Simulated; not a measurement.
# A scaling study of G0W0 on LiH2N (P-42_1m), part 3 of 3

How does the cost of G0W0 grow with the cell? The test case is LiH2N (P-42_1m).

G0W0 on LDA, plane waves, PAW. Known limits of the many-body steps: not at the basis limit; coarse k mesh.

So far. Step 11 (128 atoms (4×2×2 cells), 1×2×1 mesh): The gap on the mesh goes from 3.29 eV to 5.36 eV, a correction of +2.07 eV. Between the two edge states, bare exchange in place of the xc potential would open the gap by 9.08 eV, and correlation takes back 7.01 eV.

## Step 12: 256 atoms (4×4×2 cells), 1×1×1 mesh

File input.yaml:

```yaml
crystal:
  lattice:
    - [14.19851856, 0.0, 0.0]
    - [0.0, 14.19851856, 0.0]
    - [0.0, 0.0, 9.4954355]
  atoms:
    - { symbol: Li, position: [0.125, 0.125, 0.0] }
    - { symbol: Li, position: [0.0, 0.0, 0.0] }
    - { symbol: H, position: [0.039330346, 0.164330346, 0.3185599179] }
    - { symbol: H, position: [0.085669654, 0.039330346, 0.1814400821] }
    - { symbol: H, position: [0.210669654, 0.085669654, 0.3185599179] }
    - { symbol: H, position: [0.164330346, 0.210669654, 0.1814400821] }
    - { symbol: "N", position: [0.0, 0.125, 0.389254984] }
    - { symbol: "N", position: [0.125, 0.0, 0.110745016] }
    - { symbol: Li, position: [0.125, 0.125, 0.5] }
    - { symbol: Li, position: [0.0, 0.0, 0.5] }
    - { symbol: H, position: [0.039330346, 0.164330346, 0.8185599179] }
    - { symbol: H, position: [0.085669654, 0.039330346, 0.6814400821] }
    - { symbol: H, position: [0.210669654, 0.085669654, 0.8185599179] }
    - { symbol: H, position: [0.164330346, 0.210669654, 0.6814400821] }
    - { symbol: "N", position: [0.0, 0.125, 0.889254984] }
    - { symbol: "N", position: [0.125, 0.0, 0.610745016] }
    - { symbol: Li, position: [0.125, 0.375, 0.0] }
    - { symbol: Li, position: [0.0, 0.25, 0.0] }
    - { symbol: H, position: [0.039330346, 0.414330346, 0.3185599179] }
    - { symbol: H, position: [0.085669654, 0.289330346, 0.1814400821] }
    - { symbol: H, position: [0.210669654, 0.335669654, 0.3185599179] }
    - { symbol: H, position: [0.164330346, 0.460669654, 0.1814400821] }
    - { symbol: "N", position: [0.0, 0.375, 0.389254984] }
    - { symbol: "N", position: [0.125, 0.25, 0.110745016] }
    - { symbol: Li, position: [0.125, 0.375, 0.5] }
    - { symbol: Li, position: [0.0, 0.25, 0.5] }
    - { symbol: H, position: [0.039330346, 0.414330346, 0.8185599179] }
    - { symbol: H, position: [0.085669654, 0.289330346, 0.6814400821] }
    - { symbol: H, position: [0.210669654, 0.335669654, 0.8185599179] }
    - { symbol: H, position: [0.164330346, 0.460669654, 0.6814400821] }
    - { symbol: "N", position: [0.0, 0.375, 0.889254984] }
    - { symbol: "N", position: [0.125, 0.25, 0.610745016] }
    - { symbol: Li, position: [0.125, 0.625, 0.0] }
    - { symbol: Li, position: [0.0, 0.5, 0.0] }
    - { symbol: H, position: [0.039330346, 0.664330346, 0.3185599179] }
    - { symbol: H, position: [0.085669654, 0.539330346, 0.1814400821] }
    - { symbol: H, position: [0.210669654, 0.585669654, 0.3185599179] }
    - { symbol: H, position: [0.164330346, 0.710669654, 0.1814400821] }
    - { symbol: "N", position: [0.0, 0.625, 0.389254984] }
    - { symbol: "N", position: [0.125, 0.5, 0.110745016] }
    - { symbol: Li, position: [0.125, 0.625, 0.5] }
    - { symbol: Li, position: [0.0, 0.5, 0.5] }
    - { symbol: H, position: [0.039330346, 0.664330346, 0.8185599179] }
    - { symbol: H, position: [0.085669654, 0.539330346, 0.6814400821] }
    - { symbol: H, position: [0.210669654, 0.585669654, 0.8185599179] }
    - { symbol: H, position: [0.164330346, 0.710669654, 0.6814400821] }
    - { symbol: "N", position: [0.0, 0.625, 0.889254984] }
    - { symbol: "N", position: [0.125, 0.5, 0.610745016] }
    - { symbol: Li, position: [0.125, 0.875, 0.0] }
    - { symbol: Li, position: [0.0, 0.75, 0.0] }
    - { symbol: H, position: [0.039330346, 0.914330346, 0.3185599179] }
    - { symbol: H, position: [0.085669654, 0.789330346, 0.1814400821] }
    - { symbol: H, position: [0.210669654, 0.835669654, 0.3185599179] }
    - { symbol: H, position: [0.164330346, 0.960669654, 0.1814400821] }
    - { symbol: "N", position: [0.0, 0.875, 0.389254984] }
    - { symbol: "N", position: [0.125, 0.75, 0.110745016] }
    - { symbol: Li, position: [0.125, 0.875, 0.5] }
    - { symbol: Li, position: [0.0, 0.75, 0.5] }
    - { symbol: H, position: [0.039330346, 0.914330346, 0.8185599179] }
    - { symbol: H, position: [0.085669654, 0.789330346, 0.6814400821] }
    - { symbol: H, position: [0.210669654, 0.835669654, 0.8185599179] }
    - { symbol: H, position: [0.164330346, 0.960669654, 0.6814400821] }
    - { symbol: "N", position: [0.0, 0.875, 0.889254984] }
    - { symbol: "N", position: [0.125, 0.75, 0.610745016] }
    - { symbol: Li, position: [0.375, 0.125, 0.0] }
    - { symbol: Li, position: [0.25, 0.0, 0.0] }
    - { symbol: H, position: [0.289330346, 0.164330346, 0.3185599179] }
    - { symbol: H, position: [0.335669654, 0.039330346, 0.1814400821] }
    - { symbol: H, position: [0.460669654, 0.085669654, 0.3185599179] }
    - { symbol: H, position: [0.414330346, 0.210669654, 0.1814400821] }
    - { symbol: "N", position: [0.25, 0.125, 0.389254984] }
    - { symbol: "N", position: [0.375, 0.0, 0.110745016] }
    - { symbol: Li, position: [0.375, 0.125, 0.5] }
    - { symbol: Li, position: [0.25, 0.0, 0.5] }
    - { symbol: H, position: [0.289330346, 0.164330346, 0.8185599179] }
    - { symbol: H, position: [0.335669654, 0.039330346, 0.6814400821] }
    - { symbol: H, position: [0.460669654, 0.085669654, 0.8185599179] }
    - { symbol: H, position: [0.414330346, 0.210669654, 0.6814400821] }
    - { symbol: "N", position: [0.25, 0.125, 0.889254984] }
    - { symbol: "N", position: [0.375, 0.0, 0.610745016] }
    - { symbol: Li, position: [0.375, 0.375, 0.0] }
    - { symbol: Li, position: [0.25, 0.25, 0.0] }
    - { symbol: H, position: [0.289330346, 0.414330346, 0.3185599179] }
    - { symbol: H, position: [0.335669654, 0.289330346, 0.1814400821] }
    - { symbol: H, position: [0.460669654, 0.335669654, 0.3185599179] }
    - { symbol: H, position: [0.414330346, 0.460669654, 0.1814400821] }
    - { symbol: "N", position: [0.25, 0.375, 0.389254984] }
    - { symbol: "N", position: [0.375, 0.25, 0.110745016] }
    - { symbol: Li, position: [0.375, 0.375, 0.5] }
    - { symbol: Li, position: [0.25, 0.25, 0.5] }
    - { symbol: H, position: [0.289330346, 0.414330346, 0.8185599179] }
    - { symbol: H, position: [0.335669654, 0.289330346, 0.6814400821] }
    - { symbol: H, position: [0.460669654, 0.335669654, 0.8185599179] }
    - { symbol: H, position: [0.414330346, 0.460669654, 0.6814400821] }
    - { symbol: "N", position: [0.25, 0.375, 0.889254984] }
    - { symbol: "N", position: [0.375, 0.25, 0.610745016] }
    - { symbol: Li, position: [0.375, 0.625, 0.0] }
    - { symbol: Li, position: [0.25, 0.5, 0.0] }
    - { symbol: H, position: [0.289330346, 0.664330346, 0.3185599179] }
    - { symbol: H, position: [0.335669654, 0.539330346, 0.1814400821] }
    - { symbol: H, position: [0.460669654, 0.585669654, 0.3185599179] }
    - { symbol: H, position: [0.414330346, 0.710669654, 0.1814400821] }
    - { symbol: "N", position: [0.25, 0.625, 0.389254984] }
    - { symbol: "N", position: [0.375, 0.5, 0.110745016] }
    - { symbol: Li, position: [0.375, 0.625, 0.5] }
    - { symbol: Li, position: [0.25, 0.5, 0.5] }
    - { symbol: H, position: [0.289330346, 0.664330346, 0.8185599179] }
    - { symbol: H, position: [0.335669654, 0.539330346, 0.6814400821] }
    - { symbol: H, position: [0.460669654, 0.585669654, 0.8185599179] }
    - { symbol: H, position: [0.414330346, 0.710669654, 0.6814400821] }
    - { symbol: "N", position: [0.25, 0.625, 0.889254984] }
    - { symbol: "N", position: [0.375, 0.5, 0.610745016] }
    - { symbol: Li, position: [0.375, 0.875, 0.0] }
    - { symbol: Li, position: [0.25, 0.75, 0.0] }
    - { symbol: H, position: [0.289330346, 0.914330346, 0.3185599179] }
    - { symbol: H, position: [0.335669654, 0.789330346, 0.1814400821] }
    - { symbol: H, position: [0.460669654, 0.835669654, 0.3185599179] }
    - { symbol: H, position: [0.414330346, 0.960669654, 0.1814400821] }
    - { symbol: "N", position: [0.25, 0.875, 0.389254984] }
    - { symbol: "N", position: [0.375, 0.75, 0.110745016] }
    - { symbol: Li, position: [0.375, 0.875, 0.5] }
    - { symbol: Li, position: [0.25, 0.75, 0.5] }
    - { symbol: H, position: [0.289330346, 0.914330346, 0.8185599179] }
    - { symbol: H, position: [0.335669654, 0.789330346, 0.6814400821] }
    - { symbol: H, position: [0.460669654, 0.835669654, 0.8185599179] }
    - { symbol: H, position: [0.414330346, 0.960669654, 0.6814400821] }
    - { symbol: "N", position: [0.25, 0.875, 0.889254984] }
    - { symbol: "N", position: [0.375, 0.75, 0.610745016] }
    - { symbol: Li, position: [0.625, 0.125, 0.0] }
    - { symbol: Li, position: [0.5, 0.0, 0.0] }
    - { symbol: H, position: [0.539330346, 0.164330346, 0.3185599179] }
    - { symbol: H, position: [0.585669654, 0.039330346, 0.1814400821] }
    - { symbol: H, position: [0.710669654, 0.085669654, 0.3185599179] }
    - { symbol: H, position: [0.664330346, 0.210669654, 0.1814400821] }
    - { symbol: "N", position: [0.5, 0.125, 0.389254984] }
    - { symbol: "N", position: [0.625, 0.0, 0.110745016] }
    - { symbol: Li, position: [0.625, 0.125, 0.5] }
    - { symbol: Li, position: [0.5, 0.0, 0.5] }
    - { symbol: H, position: [0.539330346, 0.164330346, 0.8185599179] }
    - { symbol: H, position: [0.585669654, 0.039330346, 0.6814400821] }
    - { symbol: H, position: [0.710669654, 0.085669654, 0.8185599179] }
    - { symbol: H, position: [0.664330346, 0.210669654, 0.6814400821] }
    - { symbol: "N", position: [0.5, 0.125, 0.889254984] }
    - { symbol: "N", position: [0.625, 0.0, 0.610745016] }
    - { symbol: Li, position: [0.625, 0.375, 0.0] }
    - { symbol: Li, position: [0.5, 0.25, 0.0] }
    - { symbol: H, position: [0.539330346, 0.414330346, 0.3185599179] }
    - { symbol: H, position: [0.585669654, 0.289330346, 0.1814400821] }
    - { symbol: H, position: [0.710669654, 0.335669654, 0.3185599179] }
    - { symbol: H, position: [0.664330346, 0.460669654, 0.1814400821] }
    - { symbol: "N", position: [0.5, 0.375, 0.389254984] }
    - { symbol: "N", position: [0.625, 0.25, 0.110745016] }
    - { symbol: Li, position: [0.625, 0.375, 0.5] }
    - { symbol: Li, position: [0.5, 0.25, 0.5] }
    - { symbol: H, position: [0.539330346, 0.414330346, 0.8185599179] }
    - { symbol: H, position: [0.585669654, 0.289330346, 0.6814400821] }
    - { symbol: H, position: [0.710669654, 0.335669654, 0.8185599179] }
    - { symbol: H, position: [0.664330346, 0.460669654, 0.6814400821] }
    - { symbol: "N", position: [0.5, 0.375, 0.889254984] }
    - { symbol: "N", position: [0.625, 0.25, 0.610745016] }
    - { symbol: Li, position: [0.625, 0.625, 0.0] }
    - { symbol: Li, position: [0.5, 0.5, 0.0] }
    - { symbol: H, position: [0.539330346, 0.664330346, 0.3185599179] }
    - { symbol: H, position: [0.585669654, 0.539330346, 0.1814400821] }
    - { symbol: H, position: [0.710669654, 0.585669654, 0.3185599179] }
    - { symbol: H, position: [0.664330346, 0.710669654, 0.1814400821] }
    - { symbol: "N", position: [0.5, 0.625, 0.389254984] }
    - { symbol: "N", position: [0.625, 0.5, 0.110745016] }
    - { symbol: Li, position: [0.625, 0.625, 0.5] }
    - { symbol: Li, position: [0.5, 0.5, 0.5] }
    - { symbol: H, position: [0.539330346, 0.664330346, 0.8185599179] }
    - { symbol: H, position: [0.585669654, 0.539330346, 0.6814400821] }
    - { symbol: H, position: [0.710669654, 0.585669654, 0.8185599179] }
    - { symbol: H, position: [0.664330346, 0.710669654, 0.6814400821] }
    - { symbol: "N", position: [0.5, 0.625, 0.889254984] }
    - { symbol: "N", position: [0.625, 0.5, 0.610745016] }
    - { symbol: Li, position: [0.625, 0.875, 0.0] }
    - { symbol: Li, position: [0.5, 0.75, 0.0] }
    - { symbol: H, position: [0.539330346, 0.914330346, 0.3185599179] }
    - { symbol: H, position: [0.585669654, 0.789330346, 0.1814400821] }
    - { symbol: H, position: [0.710669654, 0.835669654, 0.3185599179] }
    - { symbol: H, position: [0.664330346, 0.960669654, 0.1814400821] }
    - { symbol: "N", position: [0.5, 0.875, 0.389254984] }
    - { symbol: "N", position: [0.625, 0.75, 0.110745016] }
    - { symbol: Li, position: [0.625, 0.875, 0.5] }
    - { symbol: Li, position: [0.5, 0.75, 0.5] }
    - { symbol: H, position: [0.539330346, 0.914330346, 0.8185599179] }
    - { symbol: H, position: [0.585669654, 0.789330346, 0.6814400821] }
    - { symbol: H, position: [0.710669654, 0.835669654, 0.8185599179] }
    - { symbol: H, position: [0.664330346, 0.960669654, 0.6814400821] }
    - { symbol: "N", position: [0.5, 0.875, 0.889254984] }
    - { symbol: "N", position: [0.625, 0.75, 0.610745016] }
    - { symbol: Li, position: [0.875, 0.125, 0.0] }
    - { symbol: Li, position: [0.75, 0.0, 0.0] }
    - { symbol: H, position: [0.789330346, 0.164330346, 0.3185599179] }
    - { symbol: H, position: [0.835669654, 0.039330346, 0.1814400821] }
    - { symbol: H, position: [0.960669654, 0.085669654, 0.3185599179] }
    - { symbol: H, position: [0.914330346, 0.210669654, 0.1814400821] }
    - { symbol: "N", position: [0.75, 0.125, 0.389254984] }
    - { symbol: "N", position: [0.875, 0.0, 0.110745016] }
    - { symbol: Li, position: [0.875, 0.125, 0.5] }
    - { symbol: Li, position: [0.75, 0.0, 0.5] }
    - { symbol: H, position: [0.789330346, 0.164330346, 0.8185599179] }
    - { symbol: H, position: [0.835669654, 0.039330346, 0.6814400821] }
    - { symbol: H, position: [0.960669654, 0.085669654, 0.8185599179] }
    - { symbol: H, position: [0.914330346, 0.210669654, 0.6814400821] }
    - { symbol: "N", position: [0.75, 0.125, 0.889254984] }
    - { symbol: "N", position: [0.875, 0.0, 0.610745016] }
    - { symbol: Li, position: [0.875, 0.375, 0.0] }
    - { symbol: Li, position: [0.75, 0.25, 0.0] }
    - { symbol: H, position: [0.789330346, 0.414330346, 0.3185599179] }
    - { symbol: H, position: [0.835669654, 0.289330346, 0.1814400821] }
    - { symbol: H, position: [0.960669654, 0.335669654, 0.3185599179] }
    - { symbol: H, position: [0.914330346, 0.460669654, 0.1814400821] }
    - { symbol: "N", position: [0.75, 0.375, 0.389254984] }
    - { symbol: "N", position: [0.875, 0.25, 0.110745016] }
    - { symbol: Li, position: [0.875, 0.375, 0.5] }
    - { symbol: Li, position: [0.75, 0.25, 0.5] }
    - { symbol: H, position: [0.789330346, 0.414330346, 0.8185599179] }
    - { symbol: H, position: [0.835669654, 0.289330346, 0.6814400821] }
    - { symbol: H, position: [0.960669654, 0.335669654, 0.8185599179] }
    - { symbol: H, position: [0.914330346, 0.460669654, 0.6814400821] }
    - { symbol: "N", position: [0.75, 0.375, 0.889254984] }
    - { symbol: "N", position: [0.875, 0.25, 0.610745016] }
    - { symbol: Li, position: [0.875, 0.625, 0.0] }
    - { symbol: Li, position: [0.75, 0.5, 0.0] }
    - { symbol: H, position: [0.789330346, 0.664330346, 0.3185599179] }
    - { symbol: H, position: [0.835669654, 0.539330346, 0.1814400821] }
    - { symbol: H, position: [0.960669654, 0.585669654, 0.3185599179] }
    - { symbol: H, position: [0.914330346, 0.710669654, 0.1814400821] }
    - { symbol: "N", position: [0.75, 0.625, 0.389254984] }
    - { symbol: "N", position: [0.875, 0.5, 0.110745016] }
    - { symbol: Li, position: [0.875, 0.625, 0.5] }
    - { symbol: Li, position: [0.75, 0.5, 0.5] }
    - { symbol: H, position: [0.789330346, 0.664330346, 0.8185599179] }
    - { symbol: H, position: [0.835669654, 0.539330346, 0.6814400821] }
    - { symbol: H, position: [0.960669654, 0.585669654, 0.8185599179] }
    - { symbol: H, position: [0.914330346, 0.710669654, 0.6814400821] }
    - { symbol: "N", position: [0.75, 0.625, 0.889254984] }
    - { symbol: "N", position: [0.875, 0.5, 0.610745016] }
    - { symbol: Li, position: [0.875, 0.875, 0.0] }
    - { symbol: Li, position: [0.75, 0.75, 0.0] }
    - { symbol: H, position: [0.789330346, 0.914330346, 0.3185599179] }
    - { symbol: H, position: [0.835669654, 0.789330346, 0.1814400821] }
    - { symbol: H, position: [0.960669654, 0.835669654, 0.3185599179] }
    - { symbol: H, position: [0.914330346, 0.960669654, 0.1814400821] }
    - { symbol: "N", position: [0.75, 0.875, 0.389254984] }
    - { symbol: "N", position: [0.875, 0.75, 0.110745016] }
    - { symbol: Li, position: [0.875, 0.875, 0.5] }
    - { symbol: Li, position: [0.75, 0.75, 0.5] }
    - { symbol: H, position: [0.789330346, 0.914330346, 0.8185599179] }
    - { symbol: H, position: [0.835669654, 0.789330346, 0.6814400821] }
    - { symbol: H, position: [0.960669654, 0.835669654, 0.8185599179] }
    - { symbol: H, position: [0.914330346, 0.960669654, 0.6814400821] }
    - { symbol: "N", position: [0.75, 0.875, 0.889254984] }
    - { symbol: "N", position: [0.875, 0.75, 0.610745016] }
kpoints:
  mp_grid: { grid: [1, 1, 1] }
hamiltonian:
  xc: lda
scf:
  occupations: { method: fixed }
gw:
  n_empty_bands: 2016
  ecut_chi: 60.0
  qp_bands: [v1, c1]
  qp_kpoints: band_edges
  screening: { model: contour_deformation }
```

On the command line:

```console
$ dft run input.yaml --threads 16 --pin off --max-ram 36864MiB --backend cpu --events-out ev --progress --plain --runs-dir out
```

Numbers of over 12 decimals in the logs are rounded to 6 here.

Output:

```text
[...]
Crystal: 256 atoms, lattice volume = 1914.260 Å³
Basis set: ecut = 420 eV, 37387 PW (Γ)
Bands: 576, of which v1, the nominal top of the filled ones, is band 320 counted from 1 (319 counted from 0)
Symmetry: 256 space group operations
[...]
k-points: 1
[...]
--- Band table (eV) ---
  k-point 0: bands = [... 316 lower, 0.8831, 0.8831, 1.0484, 1.0484, 4.3417, 5.3481, 5.4957, 5.4957, ... 252 higher]
[...]
gw.qp_kpoints: band_edges: 1 of 1 stored k-point solved, in 1 pass; an edge of the gap read off the rows below is read off those points alone
[...]
0   320      1.0484   -20.9299     3.5133   -16.5966  0.7756     0.2178     0.2284  root
     0   321      4.3417    -6.4256    -3.4971   -11.1714  0.8298     5.6083     5.5904  root
[key lines of the parts left out:]
SCF converged after 7 iterations
Free energy (F): -38970.710056 eV
Fermi energy:    1.048441 eV
```

Run time: 5.2 min. Hardware: 16 threads of Arm Neoverse V2, shared host; peak memory 19 GiB.

This step gave:

```yaml
bands_summed: 2336
rpa_eps_infinity_on_this_mesh_eigenvalues: 2.792, 2.972, 2.972
plane_waves_in_the_screening_matrix: 1955
g0w0_gap_on_the_mesh: 5.362 eV
k_of_the_valence_top: 0, 0, 0
k_of_the_conduction_bottom: 0, 0, 0
starting_gap_on_the_mesh: 3.293 eV
least_direct_g0w0_gap_on_the_computed_points: 5.362 eV
```

The gap on the mesh goes from 3.29 eV to 5.36 eV, a correction of +2.07 eV. Between the two edge states, bare exchange in place of the xc potential would open the gap by 9.08 eV, and correlation takes back 7.01 eV.

## Step 13: The runs together

A supercell on the folded mesh samples the same points as the primitive cell, so the gap should stay. Times are wall times on shared hardware, named with each run.

| run | mesh | irreducible k | bands | screening plane waves | threads | gap (eV) | time | CPU time | host memory (GiB) |
| --- | --- | --- | --- | --- | --- | --- | --- | --- | --- |
| 8 atoms (1×1×1 cells) | 4×4×2 | 12 | 73 | 65 | 16 | 5.360 | 1.4 s | 13 s | 0.56 |
| no symmetry | 4×4×2 | 20 | 73 | 65 | 16 | 5.360 | 2.6 s | 27 s | 0.68 |
| 1 thread | 4×4×2 | 12 | 73 | 65 | 1 | 5.360 | 8.5 s | 8.5 s | 0.28 |
| 2 threads | 4×4×2 | 12 | 73 | 65 | 2 | 5.360 | 5 s | 9.1 s | 0.30 |
| 4 threads | 4×4×2 | 12 | 73 | 65 | 4 | 5.360 | 2.6 s | 9.1 s | 0.35 |
| 8 threads | 4×4×2 | 12 | 73 | 65 | 8 | 5.360 | 1.7 s | 10 s | 0.45 |
| 16 atoms (2×1×1 cells) | 2×4×2 | 12 | 146 | 129 | 16 | 5.361 | 4.8 s | 59 s | 1.6 |
| 32 atoms (2×2×1 cells) | 2×2×2 | 6 | 292 | 257 | 16 | 5.360 | 9.1 s | 1.9 min | 2.2 |
| 64 atoms (2×2×2 cells) | 2×2×1 | 3 | 584 | 511 | 16 | 5.361 | 25 s | 5.1 min | 3.9 |
| 128 atoms (4×2×2 cells) | 1×2×1 | 2 | 1168 | 991 | 16 | 5.362 | 1.9 min | 23 min | 11 |
| 256 atoms (4×4×2 cells) | 1×1×1 | 1 | 2336 | 1955 | 16 | 5.362 | 5.2 min | 80 min | 19 |

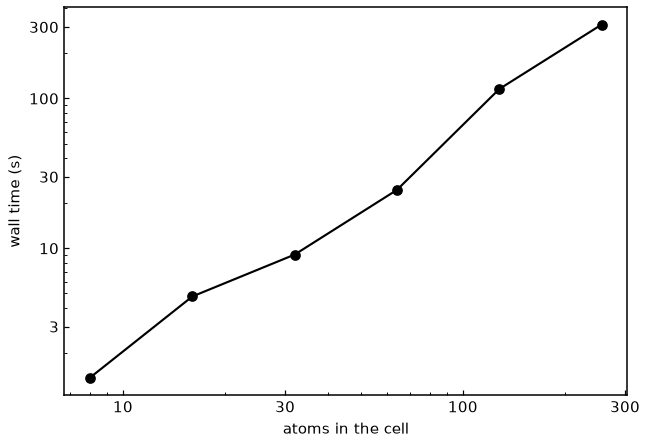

Wall time against the size of the cell.

## Step 14: What came out

- 8 atoms (1×1×1 cells): 1.4 s, gap 5.36 eV
- no symmetry: 2.6 s, gap 5.36 eV
- 1 thread: 8.5 s, gap 5.36 eV
- 2 threads: 5 s, gap 5.36 eV
- 4 threads: 2.6 s, gap 5.36 eV
- 8 threads: 1.7 s, gap 5.36 eV
- 16 atoms (2×1×1 cells): 4.8 s, gap 5.36 eV
- 32 atoms (2×2×1 cells): 9.1 s, gap 5.36 eV
- 64 atoms (2×2×2 cells): 25 s, gap 5.36 eV
- 128 atoms (4×2×2 cells): 1.9 min, gap 5.36 eV
- 256 atoms (4×4×2 cells): 5.2 min, gap 5.36 eV

**Reading.** From 8 to 256 atoms the gap stays within 0.002 eV, while the time grows 227-fold. Over the last step it grows as about the power 1.4 of the size; fewer k points offset part of the fourth-power cost of the screening. Without symmetry the mesh holds 20 points in place of 12, the time changes by less than twofold and the gap changes by −0.0003 eV. Going from 1 to 16 threads speeds the run 6.2-fold, an efficiency of about 39 %. The host was shared, so single times are good to a factor of about two.

[Paths, hosts, dates, memory and timing lines, banners, echoed tables and standing remarks are left out of the program output.]

[Logs are printed without paths, hosts, clocks, repeated set-up lines and the standing remarks that a program may print on its own settings, such as how far it seeks lower states.]

[Runs of the session that timed out or met a known fault of the program may be left out.]

[Cells called generated may have been cut or substituted from an entry of the Crystallography Open Database or the Materials Project.]

[Hosts, paths, dates, database ids (printed as entryN), source tags and the programs' standing remarks are cut or masked in the printed files.]
